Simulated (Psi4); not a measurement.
# CS (carbon monosulfide): BHLYP/cc-pVTZ

What is the vertical ionisation energy of CS (carbon monosulfide) at BHLYP/cc-pVTZ? 

The results are computed with Psi4 1.11.

7 further runs of the same task are left out: 5 that didn't finish, 2 set aside as unsound or not needed.

**The experiment to reproduce.**

NIST CCCBDB quotes, for the gas: dipole moment 1.98 D.

The results are compared with them further down.

## Step 1: The molecule

CS has 2 atoms, charge 0, and is taken as a singlet. SMILES: `[C-]#[S+]`. The bond length is the measured one.

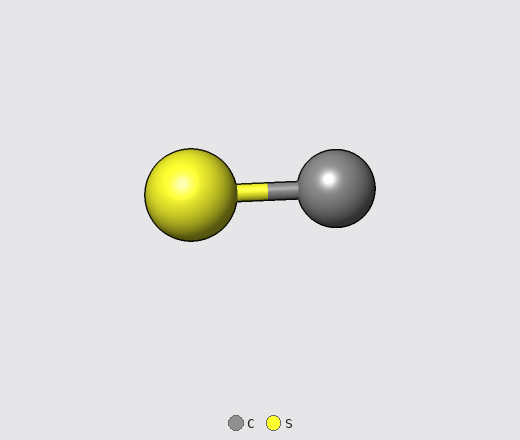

Viewed from a chosen angle; carbon grey, sulfur yellow.

## Step 2: A single-point energy at BHLYP/cc-pVTZ

cs.inp reads:

```
memory 1.6 GB

molecule {
  0 1
  C      0.00000000     0.00000000     0.00000000
  S      0.00000000     0.00000000     2.90061811
  units bohr
  symmetry c1
}

set {
  basis cc-pVTZ
  puream true
  e_convergence 1e-09
  d_convergence 1e-08
  scf_type pk
  dft_radial_points 99
  dft_spherical_points 590
}

energy("bhhlyp")
```

Started as:

```console
$ psi4 -i cs.inp -o cs.out -n 1
```

cs.out:

```text
[...]
  Running in c1 symmetry.
[...]
  Nuclear repulsion =   33.096394064780903
[...]
  Multiplicity = 1
[...]
  Nalpha       = 11
  Nbeta        = 11
[...]
    Number of basis functions: 64
[...]
   @RKS iter   1:  -436.14913669997395   -4.05965e-01   5.31089e-03 ADIIS/DIIS
[...]
   @RKS iter   9:  -436.21421644406655   -1.99577e-10   9.36311e-09 DIIS
[...]
    Orbital Energies [Eh]
    ---------------------
    Doubly Occupied:
       1A    -90.115568     2A    -10.694295     3A     -8.385684
       4A     -6.239959     5A     -6.239959     6A     -6.239789
       7A     -0.946088     8A     -0.596019     9A     -0.405179
      10A     -0.405179    11A     -0.380060
[...]
  @RKS Final Energy:  -436.21421644406655
   => Energetics <=
    Nuclear Repulsion Energy =             33.0963940647809025
    One-Electron Energy =                -665.9387677270932500
    Two-Electron Energy =                 212.5347667742781539
    DFT Exchange-Correlation Energy =     -15.9066095560323966
    Empirical Dispersion Energy =           0.0000000000000000
    VV10 Nonlocal Energy =                  0.0000000000000000
    Total Energy =                       -436.2142164440664942
[...]
 Multipole Moments:
 ------------------------------------------------------------------------------------
     Multipole            Electronic (a.u.)      Nuclear  (a.u.)        Total (a.u.)
 ------------------------------------------------------------------------------------
 L = 1.  Multiply by 2.5417464519 to convert [e a0] to [Debye]
 Dipole X            :         -0.0000000            0.0000000           -0.0000000
 Dipole Y            :          0.0000000            0.0000000            0.0000000
 Dipole Z            :          0.6891464            0.0110540            0.7002003
 Magnitude           :                                                    0.7002003
[...]
```

It took 3.6 s on 1 thread of Intel Xeon 6975P-C (Granite Rapids), shared host; peak memory 0.64 GiB.

## Step 3: The doublet cation: energy and gradient at UBHLYP/cc-pVTZ

cs.xyz reads:

```xyz
2
CS
C      0.000000     0.000000     0.000000
S      0.000000     0.000000     1.534941
```

job.py reads:

```python
import psi4

psi4.set_memory('1600 MB')
psi4.set_num_threads(1)
psi4.set_output_file('run.log', False)

with open('cs.xyz') as f:
    atoms = ''.join(f.readlines()[2:])
molecule = psi4.geometry('1 2\n' + atoms + 'symmetry c1')

psi4.set_options({
    'reference': 'uks',
    'puream': True,
    'e_convergence': 1e-09,
    'd_convergence': 1e-08,
    'scf_type': 'pk',
    'dft_radial_points': 99,
    'dft_spherical_points': 590,
    'maxiter': 200,
})

e = psi4.gradient("bhhlyp/cc-pVTZ", molecule=molecule)
print('gradient / Eh bohr^-1')
print(e.np.round(6))
```

Started as:

```console
$ python job.py
```

run.log:

```text
[...]
  Running in c1 symmetry.
[...]
  Nuclear repulsion =   33.096394079199136
[...]
  Multiplicity = 2
[...]
  Nalpha       = 11
  Nbeta        = 10
[...]
    Number of basis functions: 64
[...]
   @UKS iter   1:  -435.77163675712507   -2.84654e-02   2.62589e-03 ADIIS/DIIS
[...]
   @UKS iter  13:  -435.79446995499433   -1.93268e-11   5.17093e-09 DIIS
[...]
   @S^2 Observed:                8.790528797E-01
[...]
    Orbital Energies [Eh]
    ---------------------
    Alpha Occupied:
       1A    -90.473977     2A    -11.084538     3A     -8.733370
       4A     -6.592360     5A     -6.584412     6A     -6.584412
       7A     -1.273899     8A     -0.934415     9A     -0.777636
      10A     -0.716192    11A     -0.716192
    Alpha Virtual:
      12A     -0.362602    13A     -0.362602    14A     -0.131751
      15A      0.016121    16A      0.055040    17A      0.055040
      18A      0.083328    19A      0.107437    20A      0.107437
      21A      0.123456    22A      0.149322    23A      0.149322
      24A      0.206289    25A      0.206289    26A      0.406669
[...]
  @UKS Final Energy:  -435.79446995499433
   => Energetics <=
    Nuclear Repulsion Energy =             33.0963940791991362
    One-Electron Energy =                -658.4690295181837882
    Two-Electron Energy =                 205.3083186067423469
    DFT Exchange-Correlation Energy =     -15.7301531227520606
    Empirical Dispersion Energy =           0.0000000000000000
    VV10 Nonlocal Energy =                  0.0000000000000000
    Total Energy =                       -435.7944699549943834
[...]
 Multipole Moments:
 ------------------------------------------------------------------------------------
     Multipole            Electronic (a.u.)      Nuclear  (a.u.)        Total (a.u.)
 ------------------------------------------------------------------------------------
 L = 1.  Multiply by 2.5417464519 to convert [e a0] to [Debye]
 Dipole X            :          0.0000000            0.0000000            0.0000000
 Dipole Y            :          0.0000000            0.0000000            0.0000000
 Dipole Z            :         -0.3157436            0.0110540           -0.3046896
 Magnitude           :                                                    0.3046896
[...]
  -Total Gradient:
     Atom            X                  Y                   Z
    ------   -----------------  -----------------  -----------------
       1        0.000000000000     0.000000000000    -0.066241230587
       2        0.000000000000     0.000000000000     0.066241494068
[...]
```

Standard output:

```text
gradient / Eh bohr^-1
[[ 0.        0.       -0.066241]
 [ 0.        0.        0.066241]]
```

It took 8.4 s on 1 thread of Intel Xeon 6975P-C (Granite Rapids), shared host; peak memory 0.63 GiB.

## Step 4: What came out

Level: BHLYP/cc-pVTZ.

| quantity | value |
| --- | --- |
| singlet CS: total energy | -436.21422 Eh |
| singlet CS: dipole moment | 1.78 D |
| singlet CS: HOMO energy | -10.34 eV |
| singlet CS: LUMO energy | -1.11 eV |
| singlet CS: HOMO–LUMO gap | 9.24 eV |
| doublet cation: total energy | -435.79447 Eh |
| doublet cation: HOMO energy (highest over α and β) | -19.30 eV |
| doublet cation: LUMO energy (lowest over α and β) | -12.48 eV |
| doublet cation: ⟨S²⟩ | 0.879 |
| doublet cation: largest force on an atom | 3.406 eV/Å |
| vertical ionisation energy (to the doublet cation) | 11.422 eV |

The vertical ionisation energy comes to 11.42 eV (1102 kJ/mol). −ε(HOMO) before ionisation, 10.34 eV, is 1.08 eV below this ionisation energy. At BHLYP/cc-pVTZ: The measured dipole moment is 1.98 D (NIST CCCBDB); the computed value is 0.20 D (10 %) too low. ⟨S²⟩ (doublet cation) is 0.88 where a pure doublet has 0.75: the reference is spin-contaminated.
